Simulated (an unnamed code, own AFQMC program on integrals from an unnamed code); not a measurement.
# TiB (doublet): AFQMC on the coupled-cluster ladder at distance Ti1–B2 = 3.451 Å, def2-SVP

Aim: compute TiB (doublet) with auxiliary-field quantum Monte Carlo on the same integrals as coupled cluster, and set the energies side by side.

The runs use the unnamed code, Gaussian basis, and an in-house AFQMC program on its integrals; all values are calculated; def2-SVP, frozen cores.

The runs, in order: PBE (unrestricted); r2SCAN (unrestricted); PBE0 (unrestricted); B3LYP (unrestricted); B2PLYP (unrestricted); CCSD(T) on UHF; CCSDT(Q) on UHF; Phaseless AFQMC, CISD trial on UHF; Phaseless AFQMC, single-determinant trial on UHF; CCSD(T) on ROHF; Phaseless AFQMC, CISD trial on ROHF; Phaseless AFQMC, single-determinant trial on ROHF.

20 further runs of the same task are left out: 2 for a known fault of the program, 18 that didn't finish.

## 1. The geometry

The geometry derives from a PBE0/def2-TZVP stationary point (not a proven minimum). One bond is set to the value named and the two fragments are kept rigid.

2 atoms, charge 0, spin multiplicity 2.

Atoms are counted from 1 here; the program's logs count them from 0.

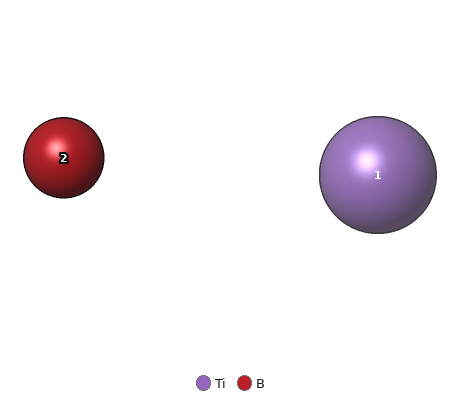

The structure; titanium purple, boron red; atoms are numbered from 1 in the order of the file.

## 2. PBE (unrestricted)

File in.yaml:

```yaml
crystal:
  periodic: [false, false, false]
  atoms:
    - {symbol: Ti, position_ang: [0.000000, 0.000000, 0.000000]}
    - {symbol: B, position_ang: [0.000000, 0.000000, 3.451000]}
basis:
  gaussian: {orbitals: def2-SVP}
magnetization: {spin_polarized: true, initial_magnetization: 1}
hamiltonian: {xc: {name: PBE}}
output: {orbitals: {seedname: orbitals}}
```

Launch:

```bash
dft run in.yaml --threads 1 --pin off --events-out ev --progress --plain --max-ram 1382MiB
```

What it wrote, cut to the lines that bear on the results:

```text
Functional definition: PBE
  name "PBE"
  cite "Perdew, Burke & Ernzerhof, Phys. Rev. Lett. 77, 3865 (1996) doi:10.1103/PhysRevLett.77.3865"
  parent pbe
[...]
534 factors; their error is unknown
[...]
mean field -23771.86153498 eV, -873.5997982640 hartree, gradient 9.0e-6 eV, S^2 2.176554; 30 other end points of the search recorded, 0 dependent functions left out
reference -23771.86157568 eV, -873.5997997596 hartree; 14, 13 occupied and 31, 32 virtual orbitals, 534 factors
Total energy: -23771.86157568 eV, -873.5997997596 hartree
```

Wall time 3.3 min (1 thread of Arm Neoverse V1, shared host).

From the report: ⟨S²⟩ of the determinant 2.177 (pure doublet: 0.75). The determinant is far from a pure spin state, so its energy mixes those of several spin states (harmless only where they are near-degenerate, as at dissociation).

## 3. r2SCAN (unrestricted)

Changes to in.yaml since step 2:

```diff
@@ -8,3 +8,2 @@
 magnetization: {spin_polarized: true, initial_magnetization: 1}
-hamiltonian: {xc: {name: PBE}}
-output: {orbitals: {seedname: orbitals}}
+hamiltonian: {xc: {name: r2SCAN}}
```

Same command.

What it wrote, cut to the lines that bear on the results:

```text
Functional definition: r2SCAN
  name "r2SCAN"
  cite "Furness, Kaplan, Ning, Perdew & Sun, J. Phys. Chem. Lett. 11, 8208 (2020) doi:10.1021/acs.jpclett.0c02405"
  cite "Furness, Kaplan, Ning, Perdew & Sun, J. Phys. Chem. Lett. 11, 9248 (2020) doi:10.1021/acs.jpclett.0c03077"
  parent r2scan
[...]
534 factors; their error is unknown
[...]
mean field -23777.89519393 eV, -873.8215311409 hartree, gradient 2.0e-6 eV, S^2 2.415317; 28 other end points of the search recorded, 0 dependent functions left out
reference -23777.89521738 eV, -873.8215320024 hartree; 14, 13 occupied and 31, 32 virtual orbitals, 534 factors
Total energy: -23777.89521738 eV, -873.8215320024 hartree
```

Wall time 4.1 min (1 thread of Arm Neoverse V1, shared host).

From the report: ⟨S²⟩ of the determinant 2.415 (pure doublet: 0.75). The determinant is far from a pure spin state, so its energy mixes those of several spin states (harmless only where they are near-degenerate, as at dissociation).

## 4. PBE0 (unrestricted)

Changes to in.yaml since step 3:

```diff
@@ -8,2 +8,3 @@
 magnetization: {spin_polarized: true, initial_magnetization: 1}
-hamiltonian: {xc: {name: r2SCAN}}
+hamiltonian: {xc: {name: PBE0}}
+output: {orbitals: {seedname: orbitals}}
```

Same command.

What it wrote, cut to the lines that bear on the results:

```text
Functional definition: PBE0
  name "PBE0"
  cite "Adamo & Barone, J. Chem. Phys. 110, 6158 (1999) doi:10.1063/1.478522"
  cite "Perdew, Burke & Ernzerhof, Phys. Rev. Lett. 77, 3865 (1996) doi:10.1103/PhysRevLett.77.3865"
  parent pbe
[...]
494 factors; integrals over basis functions are off by at most 2.3e-4 eV
[...]
mean field -23772.88629660 eV, -873.6374575588 hartree, gradient 2.5e-6 eV, S^2 2.086859; 31 other end points of the search recorded, 0 dependent functions left out
reference -23772.88632624 eV, -873.6374586481 hartree; 14, 13 occupied and 31, 32 virtual orbitals, 494 factors
Total energy: -23772.88632624 eV, -873.6374586481 hartree
```

Wall time 3.4 min (1 thread of Arm Neoverse V1, shared host).

From the report: ⟨S²⟩ of the determinant 2.087 (pure doublet: 0.75). The determinant is far from a pure spin state, so its energy mixes those of several spin states (harmless only where they are near-degenerate, as at dissociation).

## 5. B3LYP (unrestricted)

Changes to in.yaml since step 4:

```diff
@@ -8,3 +8,2 @@
 magnetization: {spin_polarized: true, initial_magnetization: 1}
-hamiltonian: {xc: {name: PBE0}}
-output: {orbitals: {seedname: orbitals}}
+hamiltonian: {xc: {name: B3LYP}}
```

Launched as before.

What it wrote, cut to the lines that bear on the results:

```text
Functional definition: B3LYP
  name "B3LYP"
  cite "Stephens, Devlin, Chabalowski & Frisch, J. Phys. Chem. 98, 11623 (1994) doi:10.1021/j100096a001"
  cite "Becke, Phys. Rev. A 38, 3098 (1988) doi:10.1103/PhysRevA.38.3098"
  cite "Lee, Yang & Parr, Phys. Rev. B 37, 785 (1988) doi:10.1103/PhysRevB.37.785"
  cite "Vosko, Wilk & Nusair, Can. J. Phys. 58, 1200 (1980) doi:10.1139/p80-159"
[...]
494 factors; integrals over basis functions are off by at most 2.3e-4 eV
[...]
mean field -23780.07053161 eV, -873.9014733260 hartree, gradient 2.9e-6 eV, S^2 1.911850; 19 other end points of the search recorded, 0 dependent functions left out
reference -23780.07073589 eV, -873.9014808332 hartree; 14, 13 occupied and 31, 32 virtual orbitals, 494 factors
Total energy: -23780.07073589 eV, -873.9014808332 hartree
```

Run time: 79 s. Hardware: 1 thread of Arm Neoverse V1, shared host.

From the report: ⟨S²⟩ of the determinant 1.912 (pure doublet: 0.75). The determinant is far from a pure spin state, so its energy mixes those of several spin states (harmless only where they are near-degenerate, as at dissociation).

## 6. B2PLYP (unrestricted)

Changes to in.yaml since step 5:

```diff
@@ -8,2 +8,3 @@
 magnetization: {spin_polarized: true, initial_magnetization: 1}
-hamiltonian: {xc: {name: B3LYP}}
+hamiltonian: {xc: {name: B2PLYP}}
+correlation: {electrons: outside_noble_gas}
```

Same command.

What it wrote, cut to the lines that bear on the results:

```text
Functional definition: B2PLYP
  name "B2PLYP"
  cite "Grimme, J. Chem. Phys. 124, 034108 (2006) doi:10.1063/1.2148954"
  cite "Becke, Phys. Rev. A 38, 3098 (1988) doi:10.1103/PhysRevA.38.3098"
  cite "Lee, Yang & Parr, Phys. Rev. B 37, 785 (1988) doi:10.1103/PhysRevB.37.785"
[...]
494 factors; integrals over basis functions are off by at most 2.3e-4 eV
[...]
mean field -23771.25969356 eV, -873.5776809998 hartree, gradient 4.8e-7 eV, S^2 1.837996; 16 other end points of the search recorded, 0 dependent functions left out
10 core orbitals not correlated: weight in the atoms' cores, before any rotation towards them, 1.000 or more for the frozen orbitals, at most 0.000 for the correlated occupied ones
reference -23771.25982155 eV, -873.5776857033 hartree; 4, 3 occupied and 31, 32 virtual orbitals, 494 factors
second order -2.52409265 eV of doubles, -0.00000000 eV of singles
Total energy: -23771.94132656 eV, -873.6027305506 hartree
```

Wall time 2.2 min (1 thread of Arm Neoverse V1, shared host).

From the report: ⟨S²⟩ of the determinant 1.838 (pure doublet: 0.75). The determinant is far from a pure spin state, so its energy mixes those of several spin states (harmless only where they are near-degenerate, as at dissociation).

## 7. CCSD(T) on UHF

Changes to in.yaml since step 6:

```diff
@@ -8,3 +8,2 @@
 magnetization: {spin_polarized: true, initial_magnetization: 1}
-hamiltonian: {xc: {name: B2PLYP}}
-correlation: {electrons: outside_noble_gas}
+correlation: {method: ccsd_t, electrons: outside_noble_gas, hamiltonian_folder: ham}
```

Same command.

What it wrote, cut to the lines that bear on the results:

```text
Functional definition: HF
  name "HF"
  cite "Fock, Z. Phys. 61, 126 (1930) doi:10.1007/BF01340294"
  parent pbe
[...]
494 factors; integrals over basis functions are off by at most 2.3e-4 eV
[...]
mean field -23749.84179965 eV, -872.7905879160 hartree, gradient 1.7e-9 eV, S^2 2.217518; 47 other end points of the search recorded, 0 dependent functions left out
determinant -23749.84179965 eV, -872.7905879160 hartree, with singles and doubles -23752.47257801 eV, -872.8872672377 hartree
determinant -23749.84172967 eV, -872.7905853444 hartree, with singles and doubles -23752.47229380 eV, -872.8872567933 hartree
determinant -23749.84008101 eV, -872.7905247574 hartree, with singles and doubles -23752.47551203 eV, -872.8873750611 hartree
determinant -23749.83502040 eV, -872.7903387834 hartree, with singles and doubles -23752.46958167 eV, -872.8871571244 hartree
[...]
determinant -23749.00608869 eV, -872.7598761047 hartree, with singles and doubles -23752.24735990 eV, -872.8789906247 hartree
determinant -23749.00597558 eV, -872.7598719480 hartree, with singles and doubles -23752.24846506 eV, -872.8790312387 hartree
determinant -23749.00570440 eV, -872.7598619826 hartree, with singles and doubles -23752.24792020 eV, -872.8790112154 hartree
determinant -23749.00428725 eV, -872.7598099033 hartree, with singles and doubles -23752.24974843 eV, -872.8790784015 hartree
10 core orbitals not correlated: weight in the atoms' cores, before any rotation towards them, 1.000 or more for the frozen orbitals, at most 0.000 for the correlated occupied ones
reference -23749.84008101 eV, -872.7905247574 hartree; 4, 3 occupied and 31, 32 virtual orbitals, 494 factors
second order -1.64890519 eV of doubles, -0.00000000 eV of singles
cycle   1  -2.64363286 eV  change    8.3e-7 eV  update   7.6e-6
perturbative correction -0.09268057 eV, -0.0034059480 hartree
Total energy: -23752.57639444 eV, -872.8910824210 hartree
```

Wall time 66 s (1 thread of Arm Neoverse V1, shared host).

From the report: ⟨S²⟩ of the determinant 2.212 (pure doublet: 0.75); correlation -2.7363 eV; T1 0.083; largest double amplitude 0.12. The determinant is far from a pure spin state, so its energy mixes those of several spin states (harmless only where they are near-degenerate, as at dissociation).

This run also writes the integrals to the folder ham.

## 8. CCSDT(Q) on UHF

Changes to in.yaml since step 7:

```diff
@@ -8,2 +8,2 @@
 magnetization: {spin_polarized: true, initial_magnetization: 1}
-correlation: {method: ccsd_t, electrons: outside_noble_gas, hamiltonian_folder: ham}
+correlation: {method: ccsdt_q, electrons: outside_noble_gas}
```

The command is unchanged.

What it wrote, cut to the lines that bear on the results:

```text
Functional definition: HF
  name "HF"
  cite "Fock, Z. Phys. 61, 126 (1930) doi:10.1007/BF01340294"
  parent pbe
[...]
827 factors; integrals over basis functions are off by at most 1.6e-7 eV
[...]
mean field -23749.84185179 eV, -872.7905898322 hartree, gradient 5.2e-10 eV, S^2 2.217573; 46 other end points of the search recorded, 0 dependent functions left out
determinant -23749.84185179 eV, -872.7905898322 hartree, with singles and doubles -23752.47272712 eV, -872.8872727176 hartree
determinant -23749.84178182 eV, -872.7905872609 hartree, with singles and doubles -23752.47244237 eV, -872.8872622530 hartree
determinant -23749.84013297 eV, -872.7905266667 hartree, with singles and doubles -23752.47566170 eV, -872.8873805612 hartree
determinant -23749.83507243 eV, -872.7903406956 hartree, with singles and doubles -23752.46973047 eV, -872.8871625926 hartree
[...]
determinant -23749.00602579 eV, -872.7598737931 hartree, with singles and doubles -23752.24860988 eV, -872.8790365609 hartree
determinant -23749.00575411 eV, -872.7598638094 hartree, with singles and doubles -23752.24807431 eV, -872.8790168788 hartree
determinant -23749.00433775 eV, -872.7598117589 hartree, with singles and doubles -23752.24988848 eV, -872.8790835486 hartree
10 core orbitals not correlated: weight in the atoms' cores, before any rotation towards them, 1.000 or more for the frozen orbitals, at most 0.000 for the correlated occupied ones
reference -23749.84013297 eV, -872.7905266667 hartree; 4, 3 occupied and 31, 32 virtual orbitals, 827 factors
second order -1.64895671 eV of doubles, -0.00000000 eV of singles
cycle   1  -2.12140880 eV  change   -4.7e-1 eV  update   9.2e-2
[...]
cycle   4  -2.78121384 eV  change    4.3e-8 eV  update   7.7e-7
perturbative correction -0.00529557 eV, -0.0001946087 hartree
Total energy: -23752.62664238 eV, -872.8929289989 hartree
```

Wall time 2 min (1 thread of Arm Neoverse V1, shared host).

From the report: ⟨S²⟩ of the determinant 2.212 (pure doublet: 0.75); correlation -2.7865 eV; T1 0.096; largest double amplitude 0.15. The determinant is far from a pure spin state, so its energy mixes those of several spin states (harmless only where they are near-degenerate, as at dissociation).

## 9. Phaseless AFQMC, CISD trial on UHF

It reads the integrals that the CCSD(T) run on this determinant wrote.

Launch:

```bash
afqmc ham --method phaseless --trial cisd --walkers 60 --populations 1 --least-time 40 --time-step 0.005 --steps-per-block 50 --equilibration-blocks 40 --max-blocks 300 --target-error 0.00064 --factor-cut 1e-05 --start spin_pure --seed 8659 --release-times 0.24,0.6,1.2,2,3,4.2 --release-step 0.04 --release-every 4 --taylor-order 6
```

What it wrote:

```text
orbitals 35  electrons 4 3  factors 268 of 494
reference energy -872.79052476 Eh
CCSD correlation -0.09715147 Eh in 37 cycles, weight of the determinant in the CISD state 0.7815
energy of the start -872.878162 Eh
 block  time / (1/Eh)  mean weight  energy / Eh
     1     0.250  1.0002  -872.881282
     2     0.500  0.9999  -872.883739
     3     0.750  1.0008  -872.885328
     4     1.000  0.9996  -872.886588
     5     1.250  0.9991  -872.886206
     6     1.500  0.9994  -872.887010
     7     1.750  0.9993  -872.888250
     8     2.000  1.0001  -872.890083
     9     2.250  0.9996  -872.891310
    10     2.500  1.0007  -872.889779
    11     2.750  0.9993  -872.890842
    16     4.000  1.0000  -872.890899
    21     5.250  1.0014  -872.895576
    26     6.500  1.0007  -872.896256
    31     7.750  1.0010  -872.896627
    36     9.000  0.9998  -872.896681
    41    10.250  0.9991  -872.890196
    46    11.500  1.0012  -872.899135
    51    12.750  0.9958  -872.888783
    56    14.000  1.0002  -872.890621
    61    15.250  1.0019  -872.891957
    66    16.500  1.0029  -872.890694
    71    17.750  1.0015  -872.890319
    76    19.000  1.0002  -872.892932
    81    20.250  0.9968  -872.883570
    86    21.500  1.0003  -872.893903
    91    22.750  1.0009  -872.896284
    96    24.000  0.9996  -872.893005
   101    25.250  1.0028  -872.890894
   106    26.500  1.0011  -872.892147
   111    27.750  0.9975  -872.889669
   116    29.000  0.9996  -872.892372
   121    30.250  0.9991  -872.887133
   126    31.500  0.9999  -872.889383
   131    32.750  1.0016  -872.890486
   136    34.000  0.9981  -872.889975
   141    35.250  1.0015  -872.887406
   146    36.500  0.9997  -872.893356
   151    37.750  1.0035  -872.893116
   156    39.000  0.9824  -872.890162
   161    40.250  0.9999  -872.886046
   166    41.500  1.0029  -872.886905
   171    42.750  1.0023  -872.890180
   176    44.000  1.0007  -872.891070
   181    45.250  1.0001  -872.886687
   186    46.500  1.0023  -872.889743
   191    47.750  1.0019  -872.892375
   196    49.000  1.0024  -872.888658
blocks merged  error / Eh  count
     1  0.000281  160
     2  0.000361  80
     4  0.000445  40
     8  0.000516  20
    16  0.000507  10
released: time / (1/Eh)  energy / Eh  error  mean overlap
  0.24  -872.892332  0.000801  1.0158
  0.60  -872.892520  0.000680  1.0294
  1.20  -872.892244  0.000870  1.0313
  2.00  -872.892190  0.000874  1.0472
  3.00  -872.892649  0.001453  1.0313
  4.20  -872.892704  0.002012  1.0209
energy -872.891761 +/- 0.000516 Eh
```

Energy -23752.5949 ± 0.0141 eV. Caveats: constraint bias not in the error.

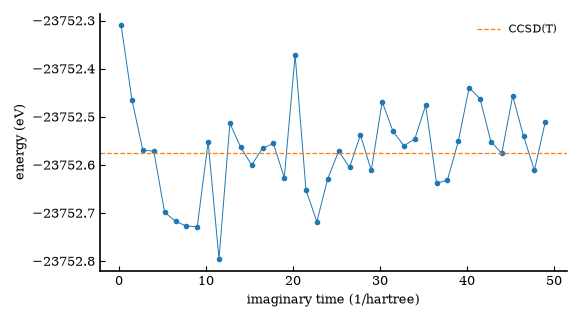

Block energies along the walk.

## 10. Phaseless AFQMC, single-determinant trial on UHF

It reads the integrals that the CCSD(T) run on this determinant wrote.

Launch:

```bash
afqmc ham --method phaseless --trial hf --walkers 120 --populations 1 --least-time 40 --time-step 0.005 --steps-per-block 20 --equilibration-blocks 160 --max-blocks 600 --target-error 0.0019200000000000003 --factor-cut 1e-05 --start spin_pure --seed 4472 --taylor-order 6
```

What it wrote:

```text
orbitals 35  electrons 4 3  factors 268 of 494
reference energy -872.79052476 Eh
CCSD correlation -0.09715147 Eh in 37 cycles, weight of the determinant in the CISD state 0.7815
energy of the start -872.795892 Eh
 block  time / (1/Eh)  mean weight  energy / Eh
     1     0.100  1.0015  -872.805381
     2     0.200  1.0004  -872.815030
     3     0.300  1.0001  -872.822968
     4     0.400  1.0002  -872.830279
     5     0.500  1.0008  -872.836678
     6     0.600  1.0000  -872.842476
     7     0.700  0.9998  -872.845493
     8     0.800  1.0000  -872.847467
     9     0.900  1.0009  -872.849509
    10     1.000  0.9997  -872.851116
    15     1.500  1.0007  -872.864188
    29     2.900  0.9999  -872.876460
    43     4.300  1.0019  -872.920604
    57     5.700  0.9995  -872.886677
    71     7.100  1.0000  -872.893877
    85     8.500  1.0007  -872.906649
    99     9.900  1.0008  -872.894340
   113    11.300  0.9997  -872.880338
   127    12.700  1.0007  -872.887381
   141    14.100  1.0002  -872.879948
   155    15.500  1.0000  -872.881298
   169    16.900  0.9995  -872.877037
   183    18.300  0.9994  -872.900879
   197    19.700  0.9992  -872.898243
   211    21.100  0.9998  -872.886010
   225    22.500  1.0008  -872.889011
   239    23.900  1.0003  -872.884075
   253    25.300  1.0013  -872.887043
   267    26.700  0.9993  -872.879876
   281    28.100  0.9995  -872.874936
   295    29.500  1.0002  -872.862971
   309    30.900  0.9995  -872.882804
   323    32.300  1.0003  -872.877236
   337    33.700  1.0012  -872.878918
   351    35.100  0.9989  -872.872784
   365    36.500  1.0009  -872.874160
   379    37.900  1.0013  -872.886566
   393    39.300  1.0005  -872.877559
   407    40.700  0.9998  -872.880101
   421    42.100  1.0015  -872.887236
   435    43.500  1.0018  -872.892558
   449    44.900  1.0006  -872.874096
   463    46.300  1.0009  -872.885990
   477    47.700  0.9977  -872.876611
   491    49.100  1.0004  -872.877090
   505    50.500  1.0014  -872.872902
   519    51.900  1.0012  -872.882348
   533    53.300  0.9930  -872.834127
   547    54.700  1.0028  -872.888396
blocks merged  error / Eh  count
     1  0.000469  400
     2  0.000624  200
     4  0.000833  100
     8  0.001080  50
    16  0.001399  25
    32  0.001619  12
energy -872.880731 +/- 0.001399 Eh
```

Energy -23752.2947 ± 0.0381 eV. The run doesn't count as converged. Caveats: constraint bias not in the error; error not settled.

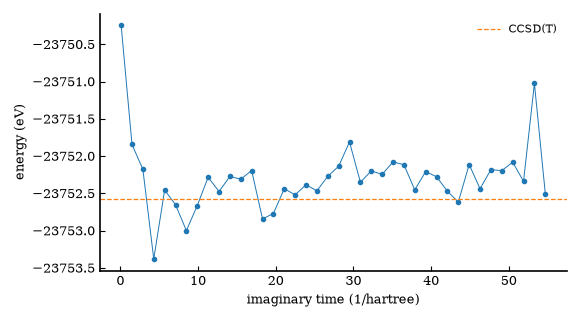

Block energies along the walk.

## 11. CCSD(T) on ROHF

File in.yaml:

```yaml
crystal:
  periodic: [false, false, false]
  atoms:
    - {symbol: Ti, position_ang: [0.000000, 0.000000, 0.000000]}
    - {symbol: B, position_ang: [0.000000, 0.000000, 3.451000]}
basis:
  gaussian: {orbitals: def2-SVP}
magnetization: {spin_polarized: false, initial_magnetization: 1}
correlation: {method: ccsd_t, electrons: outside_noble_gas, hamiltonian_folder: ham}
```

Launch:

```bash
dft run in.yaml --threads 1 --pin off --events-out ev --progress --plain --max-ram 1382MiB
```

What it wrote, cut to the lines that bear on the results:

```text
Functional definition: HF
  name "HF"
  cite "Fock, Z. Phys. 61, 126 (1930) doi:10.1007/BF01340294"
  parent pbe
[...]
494 factors; integrals over basis functions are off by at most 2.3e-4 eV
[...]
mean field -23747.29408662 eV, -872.6969611893 hartree, gradient 3.4e-9 eV, S^2 0.750000; 46 other end points of the search recorded, 0 dependent functions left out
[...]
determinant -23747.29408662 eV, -872.6969611893 hartree, with singles and doubles -23750.82578510 eV, -872.8267487144 hartree
determinant -23747.28922013 eV, -872.6967823490 hartree, with singles and doubles -23750.82169208 eV, -872.8265982987 hartree
determinant -23747.28335979 eV, -872.6965669854 hartree, with singles and doubles -23750.82374646 eV, -872.8266737957 hartree
determinant -23747.27104374 eV, -872.6961143790 hartree, with singles and doubles -23750.78151374 eV, -872.8251217722 hartree
[...]
determinant -23746.59653152 eV, -872.6713265120 hartree, with singles and doubles -23752.23139074 eV, -872.8784037691 hartree
determinant -23746.26101942 eV, -872.6589966697 hartree, with singles and doubles -23752.26742702 eV, -872.8797280778 hartree
unrestricted determinant -23749.84179965 eV, -872.7905879160 hartree, S^2 2.2175
10 core orbitals not correlated: weight in the atoms' cores, before any rotation towards them, 1.000 or more for the frozen orbitals, at most 0.000 for the correlated occupied ones
reference -23746.26101942 eV, -872.6589966698 hartree; 4, 3 occupied and 31, 32 virtual orbitals, 494 factors
second order -3.09091631 eV of doubles, -0.00994134 eV of singles
cycle   1  -6.00642892 eV  change   -2.1e-5 eV  update   6.0e-5
[...]
cycle   7  -6.00640769 eV  change    1.2e-6 eV  update   3.1e-6
perturbative correction -0.29242158 eV, -0.0107462948 hartree
WARN: the results are in doubt because among natural orbitals full CI differs from the method by +0.104 eV
Total energy: -23752.55984869 eV, -872.8904743759 hartree
In doubt: among natural orbitals full CI differs from the method by +0.104 eV
```

Run time: 63 s. Hardware: 1 thread of Arm Neoverse V1, shared host.

From the report: correlation -6.2988 eV; T1 0.420; largest double amplitude 0.16. The program marks this result as in doubt; its last lines say why.

This run also writes the integrals to the folder ham.

(Part 1 of 2 ends here.)
